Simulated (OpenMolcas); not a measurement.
Multiconfigurational calculation for Pr⁴⁺

- system: Pr⁴⁺, among 8 point charges of −0.5 e at 2.35 Å, hexagonal bipyramid (D6h), axial distortion 1.04, whose field is part of the energies.
- method: state-averaged SS-CASPT2, IPEA shift 0.25, imaginary shift 0.1 hartree, closed shells 5s 5p correlated, active space 1 electron in the shell 4f, basis ANO-RCC-VTZP, DKH2 scalar Hamiltonian, spin-orbit coupling by RASSI with atomic mean-field integrals (OpenMolcas)

Input file:
```
&GATEWAY
Coord
1

Pr 0.0 0.0 0.0
Basis=ANO-RCC-VTZP
Group=XYZ
NoMove
AngMom=0.0 0.0 0.0
AMFI
XField
4 Angstrom 0
2.350000 0.000000 0.000000 -0.500000
1.175000 2.035160 0.000000 -0.500000
1.175000 -2.035160 0.000000 -0.500000
0.000000 0.000000 2.444000 -0.500000
&SEWARD
&RASSCF
FileOrb=start.orb
Symmetry=2
Spin=2
nActEl=1 0 0
Inactive=15 12
Ras2=0 7
CIRoot=7 7 1
SDav=7
CIMx=300
Iter=120 100
PrWF=0.3
OrbListing=Nothing
MaxOrb=0
>>> COPY $Project.JobIph JOB001
&RASSI
NrOfJobIphs=1 7
1 2 3 4 5 6 7
IphNames
JOB001
EJob
SpinOrbit
DIPRint=1.0
SOCoupling=1000.0
Subsets=2
Property=9
'ANGMOM' 1 'ANGMOM' 2 'ANGMOM' 3 'MLTPL  1' 1 'MLTPL  1' 2 'MLTPL  1' 3
'AMFI' 1 'AMFI' 2 'AMFI' 3
SOProperty=3
'ANGMOM' 1 'ANGMOM' 2 'ANGMOM' 3
>>> COPY JOB001 $Project.JobIph
&CASPT2
Multistate=7 1 2 3 4 5 6 7
NoMult
Frozen=14 9
IPEA=0.25
Imaginary=0.1
MaxIter=60
WThr=0.0 0.3 0.05
PrWF=0.5
NoMix
```

The file start.orb holds starting orbitals from an earlier step. A driver script formed the levels outside the program, from RASSI's spin-orbit matrix and the CASPT2 energies (for multi-state variants, the effective Hamiltonian), averaged over the components of each term or state. The log and the time are those of the CASPT2 step.

Hardware: 1 thread of Arm Neoverse V1, 24 GiB of memory available, shared host.

Run as:
```bash
OMP_NUM_THREADS=1 MOLCAS_MEM=2252 MOLCAS_PROJECT=a pymolcas a.inp > a.log  # once for each step of the input, in one work folder
```

Log (extracts):
```
--- CASPT2 ---
Orbital specifications:
      -----------------------

      Symmetry species                           1   2
                                                ag  au
      Frozen orbitals                           14   9
      Inactive orbitals                          1   3
      Active orbitals                            0   7
      Secondary orbitals                        36  34
      Deleted orbitals                           0   0
      Number of basis functions                 51  53
Type of calculation                        SS-CASPT2
      Fock operator                              state-specific
      IPEA shift                                 0.25
      Real shift                                 0.00
      Imaginary shift                            0.10
      The input orbitals will be transformed to quasi-canonical
Reference energy:       -9230.6828507208
      E2 (Non-variational):      -0.2090576035
      Shift correction:          -0.0001443209
      E2 (Variational):          -0.2092019244
      Total energy:           -9230.8920526451
      Residual norm:              0.0000006840
      Reference weight:           0.95090
      Contributions to the CASPT2 correlation energy
      Active & Virtual Only:          0.0000000006
      One Inactive Excited:          -0.0309483954
      Two Inactive Excited:          -0.1781092087
Reference energy:       -9230.6828507205
      E2 (Non-variational):      -0.2090575157
      Shift correction:          -0.0001443201
      E2 (Variational):          -0.2092018358
      Total energy:           -9230.8920525563
      Residual norm:              0.0000006838
      Reference weight:           0.95090
      Contributions to the CASPT2 correlation energy
      Active & Virtual Only:          0.0000000006
      One Inactive Excited:          -0.0309483058
      Two Inactive Excited:          -0.1781092105
::    CASPT2 Root  1     Total energy:  -9230.89205265
::    CASPT2 Root  2     Total energy:  -9230.89205256
::    CASPT2 Root  3     Total energy:  -9230.89172026
::    CASPT2 Root  4     Total energy:  -9230.89151448
::    CASPT2 Root  5     Total energy:  -9230.89151771
::    CASPT2 Root  6     Total energy:  -9230.88953198
::    CASPT2 Root  7     Total energy:  -9230.88924923
```

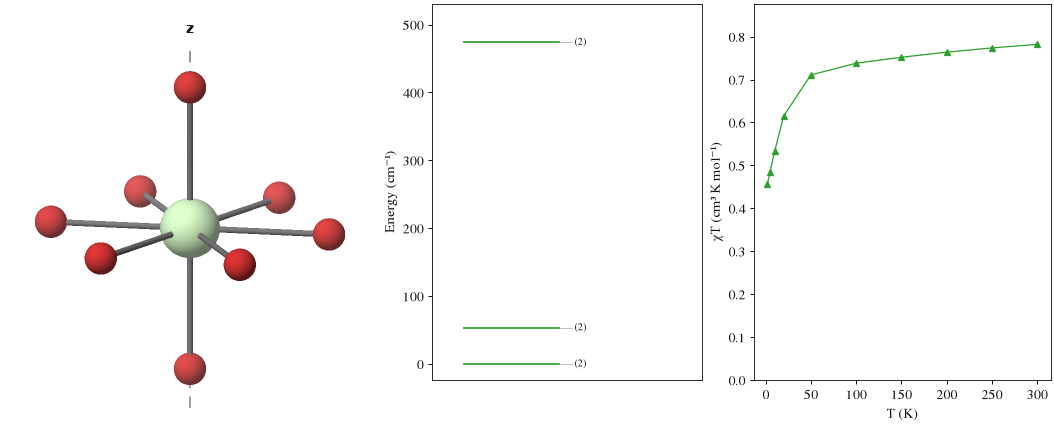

Pr⁴⁺ (4f) among 8 point charges of −0.5 e at 2.35 Å, arranged as: hexagonal bipyramid (D6h), axial distortion 1.04, with its levels and susceptibility. Labels give the representation in O, Td, D4 or D3 as the site allows (double group for half-integer spin) where it could be assigned and, in brackets, the degeneracy; spin-free states, where drawn, share the zero of the spin-orbit levels. Powder susceptibility by Van Vleck's formula. The ground level is a Kramers doublet, 100 % from states of spin multiplicity 2, effective J = 2.50, with |mJ| = 1/2 the largest share (100 %). Its principal g values are 0.83, 2.58 and 2.58, easy-plane. The next level lies at 53 cm⁻¹. The lowest J multiplet spreads over 474 cm⁻¹. χT is 0.457 cm³ K mol⁻¹ at 2 K and 0.782 at 300 K, an effective moment of 2.50 μB.

Results in brief:

```
                                 quantity                value
                                  outcome            converged
      energy of the lowest spin-free term  −9230.89205 hartree
    energy of the lowest spin-orbit level  −9230.90020 hartree
                CASPT2 correlation energy      −0.2092 hartree
largest spread among components of a term             0.7 cm⁻¹
                  lowest reference weight                0.951
                                wall time                3.2 s
```

Notes:

To bear in mind: point charges have no covalency.
